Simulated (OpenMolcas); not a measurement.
**Pd⁶⁺: multiconfigurational calculation**

System: Pd⁶⁺.
Method: state-averaged SS-CASPT2, IPEA shift 0, imaginary shift 0.1 hartree, closed shells 4s 4p correlated, active space 4 electrons in the shells 4d 5d, basis ANO-RCC-VTZP, DKH2 scalar Hamiltonian, spin-orbit coupling by RASSI with atomic mean-field integrals (OpenMolcas).

**Input file**
```
&GATEWAY
Coord
1

Pd 0.0 0.0 0.0
Basis=ANO-RCC-VTZP
Group=XYZ
NoMove
AngMom=0.0 0.0 0.0
AMFI
&SEWARD
&RASSCF
FileOrb=start.orb
Symmetry=1
Spin=5
nActEl=4 0 0
Inactive=9 9
Ras2=5 0
CIRoot=5 5 1
SDav=5
CIMx=300
Iter=120 100
PrWF=0.3
OrbListing=Nothing
MaxOrb=0
Atom
>>> COPY $Project.JobIph JOBPRE
&RASSCF
FileOrb=start.orb
Symmetry=1
Spin=5
nActEl=4 0 0
Inactive=9 9
Ras2=10 0
CIRoot=5 5 1
SDav=210
CIMx=300
Iter=120 100
PrWF=0.3
OrbListing=Nothing
MaxOrb=0
Atom
>>> COPY $Project.JobIph JOB001
&RASSCF
FileOrb=start.orb
Symmetry=1
Spin=3
nActEl=4 0 0
Inactive=9 9
Ras2=10 0
CIRoot=45 45 1
SDav=990
CIMx=300
Iter=120 100
PrWF=0.3
OrbListing=Nothing
MaxOrb=0
Atom
>>> COPY $Project.JobIph JOB002
&RASSCF
FileOrb=start.orb
Symmetry=1
Spin=1
nActEl=4 0 0
Inactive=9 9
Ras2=10 0
CIRoot=49 49 1
SDav=825
CIMx=300
Iter=120 100
PrWF=0.3
OrbListing=Nothing
MaxOrb=0
Atom
>>> COPY $Project.JobIph JOB003
&RASSI
NrOfJobIphs=3 5 45 49
1 2 3 4 5
1 2 3 4 5 6 7 8 9 10 11 12 13 14 15 16 17 18 19 20 21 22 23 24 25 26 27
28 29 30 31 32 33 34 35 36 37 38 39 40 41 42 43 44 45
1 2 3 4 5 6 7 8 9 10 11 12 13 14 15 16 17 18 19 20 21 22 23 24 25 26 27
28 29 30 31 32 33 34 35 36 37 38 39 40 41 42 43 44 45 46 47 48 49
IphNames
JOB001
JOB002
JOB003
EJob
SpinOrbit
DIPRint=1.0
SOCoupling=1000.0
Subsets=2
MEES
Property=10
'ANGMOM' 1 'ANGMOM' 2 'ANGMOM' 3 'MLTPL  1' 1 'MLTPL  1' 2 'MLTPL  1' 3
'AMFI' 1 'AMFI' 2 'AMFI' 3 'MLTPL  2' 6
SOProperty=3
'ANGMOM' 1 'ANGMOM' 2 'ANGMOM' 3
>>> COPY JOB001 $Project.JobIph
&CASPT2
Multistate=5 1 2 3 4 5
Frozen=8 6
IPEA=0.0
Imaginary=0.1
MaxIter=60
WThr=0.0 0.3 0.05
PrWF=0.5
NoMix
>>> COPY JOB002 $Project.JobIph
&CASPT2
Multistate=45 1 2 3 4 5 6 7 8 9 10 11 12 13 14 15 16 17 18 19 20 21 22
23 24 25 26 27 28 29 30 31 32 33 34 35 36 37 38 39 40 41 42 43 44 45
Frozen=8 6
IPEA=0.0
Imaginary=0.1
MaxIter=60
WThr=0.0 0.3 0.05
PrWF=0.5
NoMix
>>> COPY JOB003 $Project.JobIph
&CASPT2
Multistate=49 1 2 3 4 5 6 7 8 9 10 11 12 13 14 15 16 17 18 19 20 21 22
23 24 25 26 27 28 29 30 31 32 33 34 35 36 37 38 39 40 41 42 43 44 45 46
47 48 49
Frozen=8 6
IPEA=0.0
Imaginary=0.1
MaxIter=60
WThr=0.0 0.3 0.05
PrWF=0.5
NoMix
```

The file start.orb holds starting orbitals from an earlier step. A driver script formed the levels outside the program, from RASSI's spin-orbit matrix and the CASPT2 energies (for multi-state variants, the effective Hamiltonian), averaged over the components of each term or state. The log and the time are those of the CASPT2 step.

Launched with:
```bash
OMP_NUM_THREADS=1 MOLCAS_MEM=1689 MOLCAS_PROJECT=a pymolcas a.inp > a.log  # once for each step of the input, in one work folder
```

**The program's output (extracts)**
```
--- CASPT2 ---
Orbital specifications:
      -----------------------

      Symmetry species                           1   2
                                                ag  au
      Frozen orbitals                            8   6
      Inactive orbitals                          1   3
      Active orbitals                           10   0
      Secondary orbitals                        17  23
      Deleted orbitals                           0   0
      Number of basis functions                 36  32
Type of calculation                        MS-CASPT2
      Fock operator                              state-specific
      IPEA shift                                 0.00
      Real shift                                 0.00
      Imaginary shift                            0.10
      The input orbitals will be transformed to quasi-canonical
Reference energy:       -5032.8551468266
      E2 (Non-variational):      -0.3291009730
      Shift correction:          -0.0000785942
      E2 (Variational):          -0.3291795672
      Total energy:           -5033.1843263938
      Residual norm:              0.0000005988
      Reference weight:           0.95431
      Contributions to the CASPT2 correlation energy
      Active & Virtual Only:         -0.0361850039
      One Inactive Excited:          -0.1725799243
      Two Inactive Excited:          -0.1203360448
Reference energy:       -5032.8551468266
      E2 (Non-variational):      -0.3291004363
      Shift correction:          -0.0000785914
      E2 (Variational):          -0.3291790277
      Total energy:           -5033.1843258544
      Residual norm:              0.0000005981
      Reference weight:           0.95431
      Contributions to the CASPT2 correlation energy
      Active & Virtual Only:         -0.0361849849
      One Inactive Excited:          -0.1725790334
      Two Inactive Excited:          -0.1203364179
::    CASPT2 Root  1     Total energy:  -5033.18432639
::    CASPT2 Root  2     Total energy:  -5033.18432585
::    CASPT2 Root  3     Total energy:  -5033.18432396
::    CASPT2 Root  4     Total energy:  -5033.18432583
::    CASPT2 Root  5     Total energy:  -5033.18432433
::    MS-CASPT2 Root  1     Total energy:  -5033.18433003
::    MS-CASPT2 Root  2     Total energy:  -5033.18432793
::    MS-CASPT2 Root  3     Total energy:  -5033.18432545
::    MS-CASPT2 Root  4     Total energy:  -5033.18432278
::    MS-CASPT2 Root  5     Total energy:  -5033.18432018
--- CASPT2 ---
Orbital specifications:
      -----------------------

      Symmetry species                           1   2
                                                ag  au
      Frozen orbitals                            8   6
      Inactive orbitals                          1   3
      Active orbitals                           10   0
      Secondary orbitals                        17  23
      Deleted orbitals                           0   0
      Number of basis functions                 36  32
Type of calculation                        MS-CASPT2
      Fock operator                              state-specific
      IPEA shift                                 0.00
      Real shift                                 0.00
      Imaginary shift                            0.10
      The input orbitals will be transformed to quasi-canonical
Reference energy:       -5032.7525079752
      E2 (Non-variational):      -0.3379218030
      Shift correction:          -0.0000837274
      E2 (Variational):          -0.3380055305
      Total energy:           -5033.0905135056
      Residual norm:              0.0000008069
      Reference weight:           0.95237
      Contributions to the CASPT2 correlation energy
      Active & Virtual Only:         -0.0356099742
      One Inactive Excited:          -0.1862584041
      Two Inactive Excited:          -0.1160534247
Reference energy:       -5032.7525079752
      E2 (Non-variational):      -0.3380310244
      Shift correction:          -0.0000838137
      E2 (Variational):          -0.3381148381
      Total energy:           -5033.0906228133
      Residual norm:              0.0000008073
      Reference weight:           0.95234
      Contributions to the CASPT2 correlation energy
      Active & Virtual Only:         -0.0356241821
      One Inactive Excited:          -0.1863045947
      Two Inactive Excited:          -0.1161022477
::    CASPT2 Root  1     Total energy:  -5033.09051351
::    CASPT2 Root  2     Total energy:  -5033.09062281
::    CASPT2 Root  3     Total energy:  -5033.09064648
::    CASPT2 Root  4     Total energy:  -5033.09065209
::    CASPT2 Root  5     Total energy:  -5033.09062005
::    CASPT2 Root  6     Total energy:  -5033.09065074
::    CASPT2 Root  7     Total energy:  -5033.09057253
::    CASPT2 Root  8     Total energy:  -5033.09066461
::    CASPT2 Root  9     Total energy:  -5033.09065281
::    CASPT2 Root 10     Total energy:  -5033.09048993
::    CASPT2 Root 11     Total energy:  -5033.09051921
::    CASPT2 Root 12     Total energy:  -5033.08528318
::    CASPT2 Root 13     Total energy:  -5033.08528318
::    CASPT2 Root 14     Total energy:  -5033.08528318
::    CASPT2 Root 15     Total energy:  -5033.08259642
::    CASPT2 Root 16     Total energy:  -5033.08200910
::    CASPT2 Root 17     Total energy:  -5033.08218131
::    CASPT2 Root 18     Total energy:  -5033.08256267
::    CASPT2 Root 19     Total energy:  -5033.08222275
::    CASPT2 Root 20     Total energy:  -5033.08230994
::    CASPT2 Root 21     Total energy:  -5033.08233769
::    CASPT2 Root 22     Total energy:  -5033.07235865
::    CASPT2 Root 23     Total energy:  -5033.07237911
::    CASPT2 Root 24     Total energy:  -5033.07212927
::    CASPT2 Root 25     Total energy:  -5033.07239932
::    CASPT2 Root 26     Total energy:  -5033.07217844
::    CASPT2 Root 27     Total energy:  -5033.07265461
::    CASPT2 Root 28     Total energy:  -5033.07233854
::    CASPT2 Root 29     Total energy:  -5033.07221767
::    CASPT2 Root 30     Total energy:  -5033.07275660
--- CASPT2 ---
Orbital specifications:
      -----------------------

      Symmetry species                           1   2
                                                ag  au
      Frozen orbitals                            8   6
      Inactive orbitals                          1   3
      Active orbitals                           10   0
      Secondary orbitals                        17  23
      Deleted orbitals                           0   0
      Number of basis functions                 36  32
Type of calculation                        MS-CASPT2
      Fock operator                              state-specific
      IPEA shift                                 0.00
      Real shift                                 0.00
      Imaginary shift                            0.10
      The input orbitals will be transformed to quasi-canonical
Reference energy:       -5032.7010386435
      E2 (Non-variational):      -0.3401854661
      Shift correction:          -0.0000833961
      E2 (Variational):          -0.3402688623
      Total energy:           -5033.0413075057
      Residual norm:              0.0000008403
      Reference weight:           0.95221
      Contributions to the CASPT2 correlation energy
      Active & Virtual Only:         -0.0345640609
      One Inactive Excited:          -0.1925073308
      Two Inactive Excited:          -0.1131140745
Reference energy:       -5032.7010386435
      E2 (Non-variational):      -0.3403628805
      Shift correction:          -0.0000835690
      E2 (Variational):          -0.3404464495
      Total energy:           -5033.0414850930
      Residual norm:              0.0000008691
      Reference weight:           0.95215
      Contributions to the CASPT2 correlation energy
      Active & Virtual Only:         -0.0346141397
      One Inactive Excited:          -0.1925984479
      Two Inactive Excited:          -0.1131502929
::    CASPT2 Root  1     Total energy:  -5033.04130751
::    CASPT2 Root  2     Total energy:  -5033.04148509
::    CASPT2 Root  3     Total energy:  -5033.04242267
::    CASPT2 Root  4     Total energy:  -5033.04172536
::    CASPT2 Root  5     Total energy:  -5033.04164742
::    CASPT2 Root  6     Total energy:  -5033.04190401
::    CASPT2 Root  7     Total energy:  -5033.04216096
::    CASPT2 Root  8     Total energy:  -5033.04156109
::    CASPT2 Root  9     Total energy:  -5033.04167952
::    CASPT2 Root 10     Total energy:  -5033.04131971
::    CASPT2 Root 11     Total energy:  -5033.04261035
::    CASPT2 Root 12     Total energy:  -5033.04096777
::    CASPT2 Root 13     Total energy:  -5033.04122254
::    CASPT2 Root 14     Total energy:  -5033.03847558
::    CASPT2 Root 15     Total energy:  -5033.03840646
::    CASPT2 Root 16     Total energy:  -5033.03828074
::    CASPT2 Root 17     Total energy:  -5033.03846812
::    CASPT2 Root 18     Total energy:  -5033.03885799
::    CASPT2 Root 19     Total energy:  -5033.03886480
::    CASPT2 Root 20     Total energy:  -5033.03856817
::    CASPT2 Root 21     Total energy:  -5033.03861792
::    CASPT2 Root 22     Total energy:  -5033.03832772
::    CASPT2 Root 23     Total energy:  -5033.02570992
::    CASPT2 Root 24     Total energy:  -5033.00524026
::    CASPT2 Root 25     Total energy:  -5033.00524871
::    CASPT2 Root 26     Total energy:  -5033.00524588
::    CASPT2 Root 27     Total energy:  -5033.00525052
::    CASPT2 Root 28     Total energy:  -5033.00524140
::    CASPT2 Root 29     Total energy:  -5032.98557745
::    CASPT2 Root 30     Total energy:  -5032.98495146
```

**Spin-orbit levels, grouped by J and assigned (the lowest 25)**

```
Configuration                Level  E (eV)  LS purity (%)  Landé g
          4d⁴                  ⁵D₀       0             93        –
          4d⁴                  ⁵D₁  0.1228             96    1.500
          4d⁴                  ⁵D₂  0.3065             98    1.498
          4d⁴                  ⁵D₃  0.5178             98    1.495
          4d⁴                  ⁵D₄  0.7442             96    1.491
          4d⁴                  ³P₀   2.411             86        –
          4d⁴                  ³H₄   2.686             71    0.889
          4d⁴                  ³P₁   2.930             94    1.471
          4d⁴                  ³H₅   2.971             87    1.056
          4d⁴  J = 3 (even, mixed)   3.056             50    0.929
          4d⁴                  ³F₂   3.140             94    0.690
          4d⁴                  ³H₆   3.179             94    1.157
          4d⁴                  ³F₄   3.292             57    1.117
          4d⁴                  ³P₂   3.547             84    1.448
          4d⁴  J = 3 (even, mixed)   3.662             50    0.916
          4d⁴                  ³G₄   3.706             63    1.083
          4d⁴                  ³G₅   3.913             87    1.178
          4d⁴                  ³D₃   4.193             94    1.319
          4d⁴                  ³D₂   4.309             75    1.184
          4d⁴                  ³D₁   4.395             97    0.534
          4d⁴                  ¹I₆   4.541             94    1.010
          4d⁴                  ¹G₄   4.859             77    1.023
          4d⁴                  ¹S₀   5.075             90        –
          4d⁴                  ¹D₂   5.557             81    1.025
          4d⁴                  ¹F₃   5.966             88    1.015
```

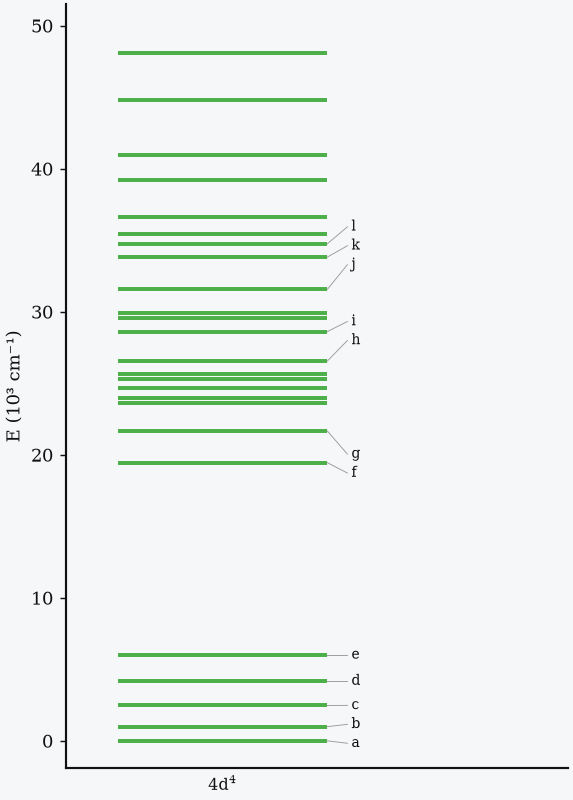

The lowest computed levels of Pd⁶⁺, 12 of them lettered. a: 4d⁴ ⁵D₀ at 0; b: 4d⁴ ⁵D₁ at 991 cm⁻¹; c: 4d⁴ ⁵D₂ at 2,470 cm⁻¹; d: 4d⁴ ⁵D₃ at 4,180 cm⁻¹; e: 4d⁴ ⁵D₄ at 6,000 cm⁻¹; f: 4d⁴ ³P₀ at 19,400 cm⁻¹; g: 4d⁴ ³H₄ at 21,700 cm⁻¹; h: 4d⁴ ³F₄ at 26,600 cm⁻¹; i: 4d⁴ ³P₂ at 28,600 cm⁻¹; j: 4d⁴ ³G₅ at 31,600 cm⁻¹; k: 4d⁴ ³D₃ at 33,800 cm⁻¹; l: 4d⁴ ³D₂ at 34,800 cm⁻¹.

**Results in brief**

| quantity | value |
| --- | --- |
| outcome | converged; degenerate states are split by up to 361 cm⁻¹ |
| lowest level | 4d⁴ ⁵D₀ |
| first excited level | 4d⁴ ⁵D₁, 991 cm⁻¹ |
| energy of the lowest spin-free term | −5033.18433 hartree |
| energy of the lowest spin-orbit level | −5033.20546 hartree |
| CASPT2 correlation energy | −0.3292 hartree |
| largest spread among components of a term | 360.5 cm⁻¹ |
| lowest reference weight | 0.945 |
| hardware | 1 thread of Arm Neoverse V1, 24 GiB of memory available, shared host |
| wall time | 17 min |
| peak memory | 0.37 GiB |

**Notes**

The components of ¹I, which symmetry makes degenerate, are split by 361 cm⁻¹ in CASPT2, and those of 6 more by over 50 cm⁻¹. This is an artefact; the levels of such states rest on averages and are uncertain by about as much. The run is of multi-state type; this report uses its single-state energies. To bear in mind: extra active shells serve correlation only, their own levels not computed; only configurations of the active space are included.
